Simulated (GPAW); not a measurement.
**A GW run on LiF (Griceite) in GPAW, with inputs changed**

A base run on LiF (Griceite), then changed inputs.

Calculated with GPAW 26.7.0; PBE and many-body steps on it, plane waves.

## (1) Set-up

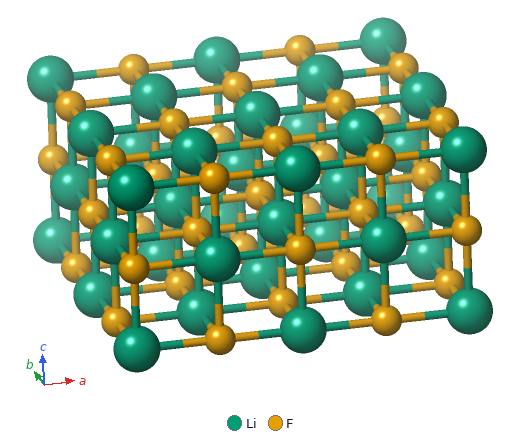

Start, viewed from a free direction; lithium teal, fluorine orange. 2×2×1 cells are drawn. This picture shows the conventional cell, with its axes. Some periodic images of atoms are drawn too.

Coordinates:

```xyz
2
Lattice="0.0000 2.0140 2.0140 2.0140 0.0000 2.0140 2.0140 2.0140 0.0000" Properties=species:S:1:pos:R:3 pbc="T T T"
Li    0.0000    0.0000    0.0000
F     2.0140    2.0140    2.0140
```

The cell and positions come from the Crystallography Open Database and are kept as given unless a step says otherwise.

## (2) Base

This step: GPAW 26.7.0; G0W0 on PBE, plane waves, PAW.

Now the one-shot GW correction: screening in the RPA, then the self-energy of the levels asked for.

run.py reads:

```python
import json
import numpy as np
from gpaw.mpi import world
from gpaw.response.g0w0 import G0W0

gw = G0W0('full.gpw',
    filename='gw',
    kpts=[0],
    bands=(2, 6),
    ecut=175,
    nbands=85,
    integrate_gamma='WS',
    ppa=True)
gw.calculate()
res = {mode: {k: v for k, v in r.items() if k != 'sigma_eskwn'}
       for mode, r in gw.all_results.items()}

if world.rank == 0:
    with open('result.json', 'w') as f:
        json.dump(res, f, default=lambda x: x.tolist())
```

Run with:

```
mpirun -n 8 gpaw python run.py
```

Numbers of over 12 decimals in the logs are rounded to 6 here.

The log of the run:

```text
Using integrator: PointIntegrator
FrequencyGridDescriptor(from 0.000+0.000j to 0.000+27.211j eV, 2 points)
Nonperiodic BCs:  [False False False]
Using integrator: PointIntegrator
FrequencyGridDescriptor(from 0.000+0.000j to 0.000+27.211j eV, 2 points)
Nonperiodic BCs:  [False False False]
  ___  _ _ _
 |   || | | |
 | | || | | |
 |__ ||_____|
 |___|

BZ k-points: Symmetries present (total): 48

  [... matrices ...]
512 k-points: 8 x 8 x 8 Monkhorst-Pack grid + [1/16,1/16,1/16]
29 k-points in the irreducible part of the Brillouin zone
       k-points in crystal coordinates                weights
   0:     0.00000000    0.00000000    0.00000000          1/512
   1:     0.12500000    0.12500000    0.00000000          6/512
   2:     0.12500000    0.12500000    0.12500000          8/512
   3:     0.25000000    0.12500000    0.12500000         12/512
   4:     0.25000000    0.25000000    0.00000000          6/512
   5:     0.25000000    0.25000000    0.12500000         24/512
   6:     0.25000000    0.25000000    0.25000000          8/512
   7:     0.37500000    0.25000000   -0.37500000         24/512
   8:     0.37500000    0.25000000    0.12500000         24/512
   9:     0.37500000    0.25000000    0.25000000         24/512
          ...
  28:     0.50000000    0.50000000    0.50000000          4/512

Distributing spins, k-points and bands (1 x 1 x 4) over 8 processes
Number of blocks: 1

Quasi particle states:
k-points (IBZ indices): [0]
Band range: (2, 6)
  [... matrices ...]
Computational parameters:
Plane wave cut-off: 175 eV
Number of bands: 85
Coulomb cutoff: None
Broadening: 0.1 eV

fxc modes: GW
Kernel: RPA
Using Godby-Needs plasmon-pole approximation:
  Fitting energy: i*E0, E0 = 1.000 Hartree
Summing all q:

Calculating screened Coulomb potential
No Coulomb truncation
FrequencyGridDescriptor(from 0.000+0.000j to 0.000+27.211j eV, 2 points)
Removing empty qpoint cache files...

Calculating chi0 body with:
    Ground state adapter containing:
    Number of spins: 1
    Number of kpoints: 512
    Number of irreducible kpoints: 29
    Number of completely occupied states: 4
    Number of partially occupied states: 4
    Occupied states memory: 0.35595703125 M / cpu

    Linear response parametrization:
    q_c: [0.0, 0.0, 0.0]
    Number of frequency points: 2
    Planewave cutoff: 175.0
    Number of bands: 85
    Number of planewaves: 65
    Broadening (eta): 1e-06
    comm.size: 8
    kncomm.size: 8
    blockcomm.size: 1

    Memory estimate of potentially large arrays:
        chi0_wGG: 0.128937 M / cpu
Integrating chi0 body.

Symmetries of q_c:
    Direct symmetries (Uq -> q): 48
    Indirect symmetries (TUq -> q): 0
In total 48 allowed symmetries.

  [... matrices ...]
29 groups of equivalent kpoints. 94.3359375% reduction.

Integral kind: response function
Integrating chi0 head and wings.

Symmetries of q_c:
    Direct symmetries (Uq -> q): 48
    Indirect symmetries (TUq -> q): 0
In total 48 allowed symmetries.

  [... matrices ...]
29 groups of equivalent kpoints. 94.3359375% reduction.

Integral kind: response function wings

Calculating chi0 body with:
    Ground state adapter containing:
    Number of spins: 1
    Number of kpoints: 512
    Number of irreducible kpoints: 29
    Number of completely occupied states: 4
    Number of partially occupied states: 4
    Occupied states memory: 0.35595703125 M / cpu

[... the further q-points ...]

Results:
f:      Occupation numbers
eps:     KS-eigenvalues [eV]
vxc:     KS vxc [eV]
exx:     Exact exchange [eV]
sigma:   Self-energies [eV]
dsigma:  Self-energy derivatives
Z:       Renormalization factors
qp:      QP-energies [eV]

k-point 0 (0): (0.000, 0.000, 0.000)                GW
band       f     eps     vxc     exx   sigma  dsigma       Z      qp
                                                                   GW
   2   1.000  -0.676 -24.228 -31.855   4.521  -0.221   0.819  -3.220
   3   1.000  -0.676 -24.228 -31.855   4.521  -0.221   0.819  -3.220
   4   0.000   8.393 -12.400  -7.510  -2.997  -0.122   0.891  10.081
   5   0.000  23.528  -9.361  -2.968  -3.826  -0.145   0.873  25.770
```

It took 61 s on 8 MPI ranks of Intel Xeon 6975P-C (Granite Rapids), shared host; peak memory 1.8 GiB.

This step gave:

```yaml
g0w0_gap_on_the_points_computed: 13.30 eV
least_direct_g0w0_gap_on_the_computed_points: 13.30 eV
z_at_the_valence_top: 0.8192
z_at_the_conduction_bottom: 0.8912
starting_gap_on_the_mesh: 9.070 eV
k_of_the_valence_top: 0, 0, 0
k_of_the_conduction_bottom: 0, 0, 0
```

The gap on the mesh goes from 9.07 eV to 13.30 eV, a correction of +4.23 eV.

## (3) Wider window of levels

Changes to run.py since step 2:

```diff
@@ -8,3 +8,3 @@
     kpts=[0],
-    bands=(2, 6),
+    bands=(0, 8),
     ecut=175,
```

Run with:

```
mpirun -n 8 gpaw python run.py
```

The log of the run:

```text
Using integrator: PointIntegrator
FrequencyGridDescriptor(from 0.000+0.000j to 0.000+27.211j eV, 2 points)
Nonperiodic BCs:  [False False False]
Using integrator: PointIntegrator
FrequencyGridDescriptor(from 0.000+0.000j to 0.000+27.211j eV, 2 points)
Nonperiodic BCs:  [False False False]
  ___  _ _ _
 |   || | | |
 | | || | | |
 |__ ||_____|
 |___|

BZ k-points: Symmetries present (total): 48

  [... matrices ...]
512 k-points: 8 x 8 x 8 Monkhorst-Pack grid + [1/16,1/16,1/16]
29 k-points in the irreducible part of the Brillouin zone
       k-points in crystal coordinates                weights
   0:     0.00000000    0.00000000    0.00000000          1/512
   1:     0.12500000    0.12500000    0.00000000          6/512
   2:     0.12500000    0.12500000    0.12500000          8/512
[...]
9:     0.37500000    0.25000000    0.25000000         24/512
          ...
  28:     0.50000000    0.50000000    0.50000000          4/512

Distributing spins, k-points and bands (1 x 1 x 8) over 8 processes
Number of blocks: 1

Quasi particle states:
k-points (IBZ indices): [0]
Band range: (0, 8)
  [... matrices ...]
Computational parameters:
Plane wave cut-off: 175 eV
Number of bands: 85
Coulomb cutoff: None
Broadening: 0.1 eV

fxc modes: GW
Kernel: RPA
Using Godby-Needs plasmon-pole approximation:
  Fitting energy: i*E0, E0 = 1.000 Hartree
Summing all q:

Calculating screened Coulomb potential
No Coulomb truncation
FrequencyGridDescriptor(from 0.000+0.000j to 0.000+27.211j eV, 2 points)
Removing empty qpoint cache files...

Calculating chi0 body with:
    Ground state adapter containing:
    Number of spins: 1
    Number of kpoints: 512
    Number of irreducible kpoints: 29
    Number of completely occupied states: 4
    Number of partially occupied states: 4
    Occupied states memory: 0.35595703125 M / cpu

    Linear response parametrization:
    q_c: [0.0, 0.0, 0.0]
    Number of frequency points: 2
    Planewave cutoff: 175.0
    Number of bands: 85
    Number of planewaves: 65
    Broadening (eta): 1e-06
    comm.size: 8
    kncomm.size: 8
    blockcomm.size: 1

    Memory estimate of potentially large arrays:
        chi0_wGG: 0.128937 M / cpu
Integrating chi0 body.

Symmetries of q_c:
    Direct symmetries (Uq -> q): 48
    Indirect symmetries (TUq -> q): 0
In total 48 allowed symmetries.

  [... matrices ...]
29 groups of equivalent kpoints. 94.3359375% reduction.

Integral kind: response function
Integrating chi0 head and wings.

Symmetries of q_c:
    Direct symmetries (Uq -> q): 48
    Indirect symmetries (TUq -> q): 0
In total 48 allowed symmetries.

  [... matrices ...]
29 groups of equivalent kpoints. 94.3359375% reduction.

Integral kind: response function wings

Calculating chi0 body with:
    Ground state adapter containing:
    Number of spins: 1
    Number of kpoints: 512
    Number of irreducible kpoints: 29
    Number of completely occupied states: 4
    Number of partially occupied states: 4
    Occupied states memory: 0.35595703125 M / cpu

[... the further q-points ...]

Results:
f:      Occupation numbers
eps:     KS-eigenvalues [eV]
vxc:     KS vxc [eV]
exx:     Exact exchange [eV]
sigma:   Self-energies [eV]
dsigma:  Self-energy derivatives
Z:       Renormalization factors
qp:      QP-energies [eV]

k-point 0 (0): (0.000, 0.000, 0.000)                GW
band       f     eps     vxc     exx   sigma  dsigma       Z      qp
                                                                   GW
   0   1.000 -20.707 -24.706 -38.840   9.280  -0.469   0.681 -24.011
   1   1.000  -0.676 -24.228 -31.855   4.521  -0.221   0.819  -3.220
   2   1.000  -0.676 -24.228 -31.855   4.521  -0.221   0.819  -3.220
[...]
6   0.000  23.528  -9.361  -2.968  -3.826  -0.145   0.873  25.769
   7   0.000  23.528  -9.361  -2.968  -3.826  -0.145   0.873  25.769
```

Wall time 66 s (8 MPI ranks); peak memory 1.6 GiB; 7.3 min of CPU time.

This step gave:

- G0W0 gap on the points computed: 13.30 eV
- least direct G0W0 gap on the computed points: 13.30 eV
- Z at the valence top: 0.8192
- Z at the conduction bottom: 0.8912
- starting gap on the mesh: 9.070 eV
- k of the valence top: 0, 0, 0
- k of the conduction bottom: 0, 0, 0

Against G0W0 in GPAW (8×8×8 mesh, 85 bands, screening to 175 eV, Godby-Needs plasmon pole), the gap moves by +0.000 eV.

## (4) Fit frequency of the plasmon pole

Changes to run.py since step 3:

```diff
@@ -8,3 +8,3 @@
     kpts=[0],
-    bands=(0, 8),
+    bands=(2, 6),
     ecut=175,
@@ -12,3 +12,4 @@
     integrate_gamma='WS',
-    ppa=True)
+    ppa=True,
+    E0=15.0)
 gw.calculate()
```

Run with:

```
mpirun -n 8 gpaw python run.py
```

The log of the run:

```text
Using integrator: PointIntegrator
FrequencyGridDescriptor(from 0.000+0.000j to 0.000+15.000j eV, 2 points)
Nonperiodic BCs:  [False False False]
Using integrator: PointIntegrator
FrequencyGridDescriptor(from 0.000+0.000j to 0.000+15.000j eV, 2 points)
Nonperiodic BCs:  [False False False]
  ___  _ _ _
 |   || | | |
 | | || | | |
 |__ ||_____|
 |___|

BZ k-points: Symmetries present (total): 48

  [... matrices ...]
512 k-points: 8 x 8 x 8 Monkhorst-Pack grid + [1/16,1/16,1/16]
29 k-points in the irreducible part of the Brillouin zone
[...]
Results:
f:      Occupation numbers
eps:     KS-eigenvalues [eV]
vxc:     KS vxc [eV]
exx:     Exact exchange [eV]
sigma:   Self-energies [eV]
dsigma:  Self-energy derivatives
Z:       Renormalization factors
qp:      QP-energies [eV]

k-point 0 (0): (0.000, 0.000, 0.000)                GW
band       f     eps     vxc     exx   sigma  dsigma       Z      qp
                                                                   GW
   2   1.000  -0.676 -24.228 -31.855   4.591  -0.233   0.811  -3.138
   3   1.000  -0.676 -24.228 -31.855   4.591  -0.233   0.811  -3.138
   4   0.000   8.393 -12.400  -7.510  -2.954  -0.131   0.884  10.105
   5   0.000  23.528  -9.361  -2.968  -3.814  -0.177   0.850  25.719
```

Wall time 48 s (8 MPI ranks); peak memory 1.6 GiB.

Numbers from this step:

* G0W0 gap on the points computed: 13.24 eV
* least direct G0W0 gap on the computed points: 13.24 eV
* starting gap on the mesh: 9.070 eV
* k of the valence top: 0, 0, 0
* k of the conduction bottom: 0, 0, 0

Against G0W0 in GPAW (8×8×8 mesh, 85 bands, screening to 175 eV, Godby-Needs plasmon pole), the gap moves by −0.058 eV.

## (5) Low response cutoff

Changes to run.py since step 4:

```diff
@@ -9,7 +9,6 @@
     bands=(2, 6),
-    ecut=175,
+    ecut=20,
     nbands=85,
     integrate_gamma='WS',
-    ppa=True,
-    E0=15.0)
+    ppa=True)
 gw.calculate()
```

Run with:

```
mpirun -n 8 gpaw python run.py
```

The log of the run:

```text
Using integrator: PointIntegrator
FrequencyGridDescriptor(from 0.000+0.000j to 0.000+27.211j eV, 2 points)
Nonperiodic BCs:  [False False False]
Using integrator: PointIntegrator
FrequencyGridDescriptor(from 0.000+0.000j to 0.000+27.211j eV, 2 points)
Nonperiodic BCs:  [False False False]
  ___  _ _ _
 |   || | | |
 | | || | | |
 |__ ||_____|
 |___|

BZ k-points: Symmetries present (total): 48

  [... matrices ...]
512 k-points: 8 x 8 x 8 Monkhorst-Pack grid + [1/16,1/16,1/16]
29 k-points in the irreducible part of the Brillouin zone
       k-points in crystal coordinates                weights
   0:     0.00000000    0.00000000    0.00000000          1/512
   1:     0.12500000    0.12500000    0.00000000          6/512
   2:     0.12500000    0.12500000    0.12500000          8/512
[...]
9:     0.37500000    0.25000000    0.25000000         24/512
          ...
  28:     0.50000000    0.50000000    0.50000000          4/512

Distributing spins, k-points and bands (1 x 1 x 4) over 8 processes
Number of blocks: 1

Quasi particle states:
k-points (IBZ indices): [0]
Band range: (2, 6)
  [... matrices ...]
Computational parameters:
Plane wave cut-off: 20 eV
Number of bands: 85
Coulomb cutoff: None
Broadening: 0.1 eV

fxc modes: GW
Kernel: RPA
Using Godby-Needs plasmon-pole approximation:
  Fitting energy: i*E0, E0 = 1.000 Hartree
Summing all q:

Calculating screened Coulomb potential
No Coulomb truncation
FrequencyGridDescriptor(from 0.000+0.000j to 0.000+27.211j eV, 2 points)
Removing empty qpoint cache files...

Calculating chi0 body with:
    Ground state adapter containing:
    Number of spins: 1
    Number of kpoints: 512
    Number of irreducible kpoints: 29
    Number of completely occupied states: 4
    Number of partially occupied states: 4
    Occupied states memory: 0.35595703125 M / cpu

    Linear response parametrization:
    q_c: [0.0, 0.0, 0.0]
    Number of frequency points: 2
    Planewave cutoff: 20.0
    Number of bands: 85
    Number of planewaves: 1
    Broadening (eta): 1e-06
    comm.size: 8
    kncomm.size: 8
    blockcomm.size: 1

    Memory estimate of potentially large arrays:
        chi0_wGG: 3.0517578125e-05 M / cpu
Integrating chi0 body.

Symmetries of q_c:
    Direct symmetries (Uq -> q): 48
    Indirect symmetries (TUq -> q): 0
In total 48 allowed symmetries.

  [... matrices ...]
29 groups of equivalent kpoints. 94.3359375% reduction.

Integral kind: response function
Integrating chi0 head and wings.

Symmetries of q_c:
    Direct symmetries (Uq -> q): 48
    Indirect symmetries (TUq -> q): 0
In total 48 allowed symmetries.

  [... matrices ...]
29 groups of equivalent kpoints. 94.3359375% reduction.

Integral kind: response function wings

Calculating chi0 body with:
    Ground state adapter containing:
    Number of spins: 1
    Number of kpoints: 512
    Number of irreducible kpoints: 29
    Number of completely occupied states: 4
    Number of partially occupied states: 4
    Occupied states memory: 0.35595703125 M / cpu

[... the further q-points ...]

Results:
f:      Occupation numbers
eps:     KS-eigenvalues [eV]
vxc:     KS vxc [eV]
exx:     Exact exchange [eV]
sigma:   Self-energies [eV]
dsigma:  Self-energy derivatives
Z:       Renormalization factors
qp:      QP-energies [eV]

k-point 0 (0): (0.000, 0.000, 0.000)                GW
band       f     eps     vxc     exx   sigma  dsigma       Z      qp
                                                                   GW
   2   1.000  -0.676 -24.228 -31.855   3.081  -0.135   0.881  -4.681
   3   1.000  -0.676 -24.228 -31.855   3.081  -0.135   0.881  -4.681
   4   0.000   8.393 -12.400  -7.510  -3.122  -0.115   0.897   9.979
   5   0.000  23.528  -9.361  -2.968  -3.889  -0.120   0.893  25.764
```

Run time: 41 s. Hardware: 8 MPI ranks; peak memory 1.9 GiB; 5.3 min of CPU time.

This step gave:

- G0W0 gap on the points computed: 14.66 eV
- least direct G0W0 gap on the computed points: 14.66 eV
- Z at the valence top: 0.8811
- Z at the conduction bottom: 0.8968
- starting gap on the mesh: 9.070 eV
- k of the valence top: 0, 0, 0
- k of the conduction bottom: 0, 0, 0

## (6) Treatment of q = 0

Changes to run.py since step 5:

```diff
@@ -9,5 +9,5 @@
     bands=(2, 6),
-    ecut=20,
+    ecut=175,
     nbands=85,
-    integrate_gamma='WS',
+    integrate_gamma='reciprocal',
     ppa=True)
```

Run with:

```
mpirun -n 8 gpaw python run.py
```

The log of the run:

```text
Using integrator: PointIntegrator
FrequencyGridDescriptor(from 0.000+0.000j to 0.000+27.211j eV, 2 points)
Nonperiodic BCs:  [False False False]
Using integrator: PointIntegrator
FrequencyGridDescriptor(from 0.000+0.000j to 0.000+27.211j eV, 2 points)
Nonperiodic BCs:  [False False False]
  ___  _ _ _
 |   || | | |
 | | || | | |
 |__ ||_____|
 |___|

BZ k-points: Symmetries present (total): 48

  [... matrices ...]
512 k-points: 8 x 8 x 8 Monkhorst-Pack grid + [1/16,1/16,1/16]
29 k-points in the irreducible part of the Brillouin zone
[...]
Results:
f:      Occupation numbers
eps:     KS-eigenvalues [eV]
vxc:     KS vxc [eV]
exx:     Exact exchange [eV]
sigma:   Self-energies [eV]
dsigma:  Self-energy derivatives
Z:       Renormalization factors
qp:      QP-energies [eV]

k-point 0 (0): (0.000, 0.000, 0.000)                GW
band       f     eps     vxc     exx   sigma  dsigma       Z      qp
                                                                   GW
   2   1.000  -0.676 -24.228 -31.855   4.398  -0.216   0.822  -3.331
   3   1.000  -0.676 -24.228 -31.855   4.398  -0.216   0.822  -3.331
   4   0.000   8.393 -12.400  -7.510  -2.878  -0.117   0.895  10.194
   5   0.000  23.528  -9.361  -2.968  -3.698  -0.140   0.878  25.892
```

The job ended after 50 s (8 MPI ranks; peak memory 1.7 GiB; 6.6 min of CPU time).

Numbers from this step:

| Item | Value |
| --- | --- |
| G0W0 gap on the points computed | 13.52 eV |
| least direct G0W0 gap on the computed points | 13.52 eV |
| starting gap on the mesh | 9.070 eV |
| k of the valence top | 0, 0, 0 |
| k of the conduction bottom | 0, 0, 0 |

Against G0W0 in GPAW (8×8×8 mesh, 85 bands, screening to 175 eV, Godby-Needs plasmon pole), the gap moves by +0.224 eV.

(Continued in part 2 of 2.)

[Paths, hosts, dates, memory and timing lines, banners, echoed tables and standing remarks are left out of the program output.]

[Logs are printed without paths, hosts, clocks, repeated set-up lines and the standing remarks that a program may print on its own settings, such as how far it seeks lower states.]

[Runs of the session that timed out or met a known fault of the program may be left out.]

[Hosts, paths, dates, database ids (printed as entryN), source tags and the programs' standing remarks are cut or masked in the printed files.]
